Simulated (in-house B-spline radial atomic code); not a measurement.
# Po³³⁺: excited configurations

Wanted: excitation energies of Po³³⁺ as differences of total energies (ΔSCF).

Program: in-house B-spline radial atomic code version 1. Level of theory: Dirac-Hartree-Fock, average of configuration, Fermi nucleus, basis-set limit. These are calculated values, not measurements, unless marked.

## (1) Starting point

```
element       : polonium (Z = 84)
charge        : +33
electrons     : 51
configuration : [Kr] 4d10 4f5
Hamiltonian   : Dirac-Coulomb
nucleus       : Fermi, rms radius 5.563 fm
```

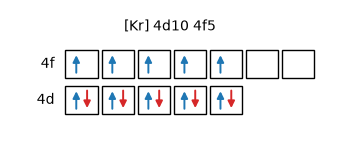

Outer shells as boxes.

The boxes draw the filling by Hund's rule, which heavy ions in jj coupling don't follow; these runs average over all states of the configuration.

Settings of the run:

```ini
Z = 84
electrons = 51.0
configuration = [Kr] 4d10 4f5
hamiltonian = dirac
method = hf
spin_polarised = False
nucleus = fermi
rms_radius = 5.5628
mass_number = 209
atomic_mass = 208.982430361
speed_of_light = 137.035999084
```

The reference is known from an earlier run: -21661.817335 hartree in all. Up to eight levels, counted from the top:

```csv
orbital,occupation,energy (eV),<r> (bohr)
3d5/2,6,-3921.76,0.1561
4s1/2,2,-2120.30,0.3556
4p1/2,2,-1982.07,0.3539
4p3/2,4,-1823.80,0.3811
4d3/2,4,-1598.53,0.3751
4d5/2,6,-1567.09,0.3834
4f5/2,2.14286,-1300.15,0.3602
4f7/2,2.85714,-1292.01,0.3638
```

## (2) [Kr] 4d9 4f5 6s1

Changes to the settings of step 1:

```diff
@@ -2,3 +2,3 @@
 electrons = 51.0
-configuration = [Kr] 4d10 4f5
+configuration = [Kr] 4d9 4f5 6s1
 hamiltonian = dirac
```

From the run's result record (rounded, not every field):

```text
status: converged
scf [iteration, energy, orbital gradient]:
  - [1, -21528.8190408, 4.47]
  - [2, -21621.4365219, 1.29]
  - [3, -21627.5586086, 0.47]
  - [4, -21628.4096378, 0.171]
  - [5, -21628.5326947, 0.0464]
  - [6, -21628.5425954, 0.00163]
  - [7, -21628.5426048, 1.85e-05]
  - [8, -21628.5426048, 2.75e-07]
energy [hartree]: {"total": -21628.5426048, "kinetic": 25467.5291666, "nuclear": -52568.5545349, "coulomb": 5814.56792309, "exact_exchange": -342.085159599}
breit [hartree]: {"gaunt": 29.90424, "retardation": -3.155046, "frequency_dependence": -0.6368016}
qed [hartree]: {"self_energy": 23.1254, "uehling": -5.064937, "wichmann_kroll": 0.2408311}
total_with_corrections [hartree]: -21584.0946484
orbitals [hartree, bohr; first row names the columns]:
  - ["name", "occ", "eps", "<r>"]
  - ["1s1/2", 2.0, -3490.7631, 0.015539]
  - ["2s1/2", 2.0, -673.33936, 0.064641]
  - ["2p1/2", 2.0, -647.91527, 0.052983]
  - ["2p3/2", 4.0, -557.5169, 0.062109]
  - ["3s1/2", 2.0, -200.32131, 0.16721]
  - ["3p1/2", 2.0, -188.9354, 0.15801]
  - ["3p3/2", 4.0, -168.18723, 0.17415]
  - ["3d3/2", 4.0, -149.90278, 0.15133]
  - ["3d5/2", 6.0, -145.56253, 0.15621]
  - ["4s1/2", 2.0, -78.982845, 0.35437]
  - ["4p1/2", 2.0, -73.866938, 0.35259]
  - ["4p3/2", 4.0, -67.998532, 0.37954]
  - ["4d3/2", 3.6, -59.807704, 0.37279]
  - ["4d5/2", 5.4, -58.639296, 0.38087]
  - ["4f5/2", 2.1429, -48.846474, 0.35707]
  - ["4f7/2", 2.8571, -48.542219, 0.36056]
  - ["6s1/2", 1.0, -24.691565, 1.0426]
sum_r [bohr^k]: {"-1": 625.8871, "1": 12.57318, "2": 5.210202}
energy_minus_base [hartree]: 33.27473
energy_minus_base_with_corrections [hartree]: 33.2630105
```

Run time: 0.88 s. Hardware: 1 thread, shared host.

energy_minus_base is the energy less that of the reference run.

## (3) Configuration [Kr] 4d10 4f4 8f1

Changes to the settings of step 2:

```diff
@@ -2,3 +2,3 @@
 electrons = 51.0
-configuration = [Kr] 4d9 4f5 6s1
+configuration = [Kr] 4d10 4f4 8f1
 hamiltonian = dirac
```

Result record:

```text
status: converged
scf [iteration, energy, orbital gradient]:
  - [1, -21527.6332355, 4.21]
  - [2, -21618.5247668, 1.07]
  - [3, -21623.4886911, 0.391]
  - [4, -21624.2063544, 0.154]
  - [5, -21624.3187381, 0.0394]
  - [6, -21624.3261005, 0.00115]
  - [7, -21624.3261054, 1.74e-05]
  - [8, -21624.3261054, 5.9e-07]
energy [hartree]: {"total": -21624.3261054, "kinetic": 25461.1726281, "nuclear": -52529.02097, "coulomb": 5787.55074845, "exact_exchange": -344.028511849}
breit [hartree]: {"gaunt": 29.93145, "retardation": -3.159183, "frequency_dependence": -0.6372298}
qed [hartree]: {"self_energy": 23.11011, "uehling": -5.061362, "wichmann_kroll": 0.2406683}
total_with_corrections [hartree]: -21579.8673903
orbitals [hartree, bohr; first row names the columns]:
  - ["name", "occ", "eps", "<r>"]
  - ["1s1/2", 2.0, -3491.158, 0.015539]
  - ["2s1/2", 2.0, -673.78348, 0.06465]
  - ["2p1/2", 2.0, -648.34634, 0.05299]
  - ["2p3/2", 4.0, -557.96722, 0.06212]
  - ["3s1/2", 2.0, -200.95973, 0.16725]
  - ["3p1/2", 2.0, -189.56837, 0.15804]
  - ["3p3/2", 4.0, -168.83067, 0.17418]
  - ["3d3/2", 4.0, -150.52681, 0.15117]
  - ["3d5/2", 6.0, -146.19227, 0.15603]
  - ["4s1/2", 2.0, -79.612456, 0.3542]
  - ["4p1/2", 2.0, -74.527245, 0.3523]
  - ["4p3/2", 4.0, -68.642519, 0.37912]
  - ["4d3/2", 4.0, -60.358775, 0.37259]
  - ["4d5/2", 6.0, -59.185316, 0.38068]
  - ["4f5/2", 1.7143, -49.501437, 0.35628]
  - ["4f7/2", 2.2857, -49.194908, 0.35976]
  - ["8f5/2", 0.42857, -10.030727, 2.3681]
  - ["8f7/2", 0.57143, -10.008463, 2.3739]
sum_r [bohr^k]: {"-1": 625.4164, "1": 13.91137, "2": 10.34363}
energy_minus_base [hartree]: 37.4912294
energy_minus_base_with_corrections [hartree]: 37.4902686
```

Run time: 0.77 s. Hardware: 1 thread, shared host.

## (4) Run with [Kr] 4d9 4f5 7p1

Changes to the settings of step 3:

```diff
@@ -2,3 +2,3 @@
 electrons = 51.0
-configuration = [Kr] 4d10 4f4 8f1
+configuration = [Kr] 4d9 4f5 7p1
 hamiltonian = dirac
```

Result record:

```text
status: converged
scf [iteration, energy, orbital gradient]:
  - [1, -21519.6742316, 4.48]
  - [2, -21612.5347162, 1.29]
  - [3, -21618.7436382, 0.47]
  - [4, -21619.6041243, 0.171]
  - [5, -21619.7278802, 0.0466]
  - [6, -21619.7379604, 0.00162]
  - [7, -21619.7379706, 2.02e-05]
  - [8, -21619.7379706, 2.63e-07]
energy [hartree]: {"total": -21619.7379706, "kinetic": 25456.1147217, "nuclear": -52531.2339434, "coulomb": 5797.32741559, "exact_exchange": -341.946164486}
breit [hartree]: {"gaunt": 29.89929, "retardation": -3.154874, "frequency_dependence": -0.6375351}
qed [hartree]: {"self_energy": 23.11093, "uehling": -5.061644, "wichmann_kroll": 0.2406828}
total_with_corrections [hartree]: -21575.3068722
orbitals [hartree, bohr; first row names the columns]:
  - ["name", "occ", "eps", "<r>"]
  - ["1s1/2", 2.0, -3491.1452, 0.015539]
  - ["2s1/2", 2.0, -673.69906, 0.064642]
  - ["2p1/2", 2.0, -648.28569, 0.052982]
  - ["2p3/2", 4.0, -557.88499, 0.062108]
  - ["3s1/2", 2.0, -200.66312, 0.16722]
  - ["3p1/2", 2.0, -189.28797, 0.158]
  - ["3p3/2", 4.0, -168.53756, 0.17414]
  - ["3d3/2", 4.0, -150.25644, 0.15132]
  - ["3d5/2", 6.0, -145.91551, 0.1562]
  - ["4s1/2", 2.0, -79.295509, 0.35437]
  - ["4p1/2", 2.0, -74.191928, 0.35248]
  - ["4p3/2", 4.0, -68.319455, 0.37939]
  - ["4d3/2", 3.6, -60.13029, 0.37262]
  - ["4d5/2", 5.4, -58.96066, 0.38069]
  - ["4f5/2", 2.1429, -49.172265, 0.35684]
  - ["4f7/2", 2.8571, -48.867495, 0.36032]
  - ["7p1/2", 0.33333, -16.2673, 1.5484]
  - ["7p3/2", 0.66667, -15.69492, 1.6056]
sum_r [bohr^k]: {"-1": 625.4428, "1": 13.11336, "2": 6.804957}
energy_minus_base [hartree]: 42.0793641
energy_minus_base_with_corrections [hartree]: 42.0507868
```

Run time: 0.81 s. Hardware: 1 thread, shared host.

## (5) [Kr] 4d10 4f4 6s1

Changes to the settings of step 4:

```diff
@@ -2,3 +2,3 @@
 electrons = 51.0
-configuration = [Kr] 4d9 4f5 7p1
+configuration = [Kr] 4d10 4f4 6s1
 hamiltonian = dirac
```

Result record:

```text
status: converged
scf [iteration, energy, orbital gradient]:
  - [1, -21542.8316917, 4.33]
  - [2, -21632.6858985, 1.1]
  - [3, -21638.1104492, 0.426]
  - [4, -21638.8809962, 0.164]
  - [5, -21638.99674, 0.0414]
  - [6, -21639.0052465, 0.00128]
  - [7, -21639.0052518, 1.07e-05]
  - [8, -21639.0052518, 3.08e-07]
energy [hartree]: {"total": -21639.0052518, "kinetic": 25479.310222, "nuclear": -52590.1329925, "coulomb": 5816.04875773, "exact_exchange": -344.231239085}
breit [hartree]: {"gaunt": 29.94745, "retardation": -3.161047, "frequency_dependence": -0.6369448}
qed [hartree]: {"self_energy": 23.12567, "uehling": -5.064712, "wichmann_kroll": 0.2408205}
total_with_corrections [hartree]: -21594.5197148
orbitals [hartree, bohr; first row names the columns]:
  - ["name", "occ", "eps", "<r>"]
  - ["1s1/2", 2.0, -3490.5009, 0.015539]
  - ["2s1/2", 2.0, -673.17872, 0.064651]
  - ["2p1/2", 2.0, -647.72625, 0.052991]
  - ["2p3/2", 4.0, -557.35384, 0.062122]
  - ["3s1/2", 2.0, -200.39581, 0.16725]
  - ["3p1/2", 2.0, -188.99324, 0.15805]
  - ["3p3/2", 4.0, -168.25919, 0.17419]
  - ["3d3/2", 4.0, -149.9477, 0.15118]
  - ["3d5/2", 6.0, -145.6145, 0.15605]
  - ["4s1/2", 2.0, -79.088677, 0.35422]
  - ["4p1/2", 2.0, -73.991707, 0.35242]
  - ["4p3/2", 4.0, -68.112084, 0.37929]
  - ["4d3/2", 4.0, -59.824099, 0.3728]
  - ["4d5/2", 6.0, -58.652261, 0.38091]
  - ["4f5/2", 1.7143, -48.962359, 0.35662]
  - ["4f7/2", 2.2857, -48.656481, 0.36011]
  - ["6s1/2", 1.0, -24.698536, 1.0424]
sum_r [bohr^k]: {"-1": 626.144, "1": 12.58719, "2": 5.221444}
energy_minus_base [hartree]: 22.8120829
energy_minus_base_with_corrections [hartree]: 22.8379441
```

Run time: 0.79 s. Hardware: 1 thread, shared host.

## (6) [Kr] 4d10 4f4 7d1

Changes to the settings of step 5:

```diff
@@ -2,3 +2,3 @@
 electrons = 51.0
-configuration = [Kr] 4d10 4f4 6s1
+configuration = [Kr] 4d10 4f4 7d1
 hamiltonian = dirac
```

Result record:

```text
status: converged
scf [iteration, energy, orbital gradient]:
  - [1, -21532.3710574, 4.21]
  - [2, -21622.2092953, 1.12]
  - [3, -21627.9581751, 0.414]
  - [4, -21628.7636614, 0.157]
  - [5, -21628.8814544, 0.0416]
  - [6, -21628.8907011, 0.00133]
  - [7, -21628.8907081, 1.76e-05]
  - [8, -21628.8907081, 4.58e-07]
energy [hartree]: {"total": -21628.8907081, "kinetic": 25465.8657426, "nuclear": -52548.1241691, "coulomb": 5797.44335728, "exact_exchange": -344.075638842}
breit [hartree]: {"gaunt": 29.93619, "retardation": -3.159989, "frequency_dependence": -0.6372287}
qed [hartree]: {"self_energy": 23.11004, "uehling": -5.061323, "wichmann_kroll": 0.2406665}
total_with_corrections [hartree]: -21584.4280778
orbitals [hartree, bohr; first row names the columns]:
  - ["name", "occ", "eps", "<r>"]
  - ["1s1/2", 2.0, -3490.9295, 0.015539]
  - ["2s1/2", 2.0, -673.56439, 0.064651]
  - ["2p1/2", 2.0, -648.12453, 0.052991]
  - ["2p3/2", 4.0, -557.74783, 0.062121]
  - ["3s1/2", 2.0, -200.76241, 0.16725]
  - ["3p1/2", 2.0, -189.36947, 0.15805]
  - ["3p3/2", 4.0, -168.63372, 0.17419]
  - ["3d3/2", 4.0, -150.3268, 0.15117]
  - ["3d5/2", 6.0, -145.99304, 0.15604]
  - ["4s1/2", 2.0, -79.427053, 0.35423]
  - ["4p1/2", 2.0, -74.341875, 0.35233]
  - ["4p3/2", 4.0, -68.458246, 0.37917]
  - ["4d3/2", 4.0, -60.175157, 0.37263]
  - ["4d5/2", 6.0, -59.002103, 0.38072]
  - ["4f5/2", 1.7143, -49.316013, 0.35639]
  - ["4f7/2", 2.2857, -49.009657, 0.35987]
  - ["7d3/2", 0.4, -14.656298, 1.6628]
  - ["7d5/2", 0.6, -14.533829, 1.6774]
sum_r [bohr^k]: {"-1": 625.6439, "1": 13.2128, "2": 7.139946}
energy_minus_base [hartree]: 32.9266266
energy_minus_base_with_corrections [hartree]: 32.9295811
```

It took 0.85 s on 1 thread, shared host.

## (7) The excitation energies

| net move | configuration | energy above the reference (eV) | with Breit, QED, recoil (eV) | largest <r> (bohr) |
| --- | --- | --- | --- | --- |
| 4f → 6s | [Kr] 4d10 4f4 6s1 | 620.75 | 621.45 | 1.04 |
| 4f → 7d | [Kr] 4d10 4f4 7d1 | 895.98 | 896.06 | 1.68 |
| 4d → 6s | [Kr] 4d9 4f5 6s1 | 905.45 | 905.13 | 1.04 |
| 4f → 8f | [Kr] 4d10 4f4 8f1 | 1020.19 | 1020.16 | 2.37 |
| 4d → 7p | [Kr] 4d9 4f5 7p1 | 1145.04 | 1144.26 | 1.61 |

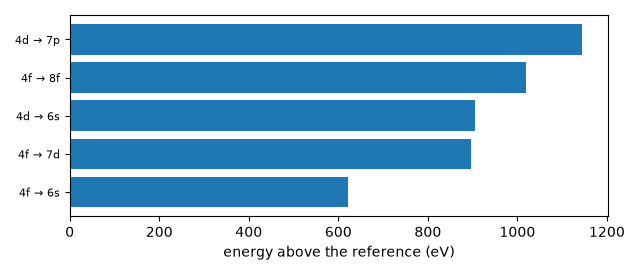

The configurations in order of energy, labelled by the net move of electrons.

Quantum defects of the promoted electron, δ = n − ζ/√(−2ε) with ζ = 34 and ε its orbital energy in hartree:

| promotion | δ |
| --- | --- |
| 4f → 6s | 1.162 |
| 4f → 7d | 0.704 |
| 4d → 6s | 1.162 |
| 4f → 8f | 0.404 |
| 4d → 7p | 0.968 |

The lowest of them is 4f → 6s at 620.75 eV and the highest 4d → 7p at 1145.04 eV. Of those tabulated, the defect is largest for 6s (1.16) and least for 8f (0.40). Two partly filled shells share a symmetry and can mix in the average, which may lower the energy, for: 4f → 8f. These are averages over configurations, without correlation, not spectroscopic levels.
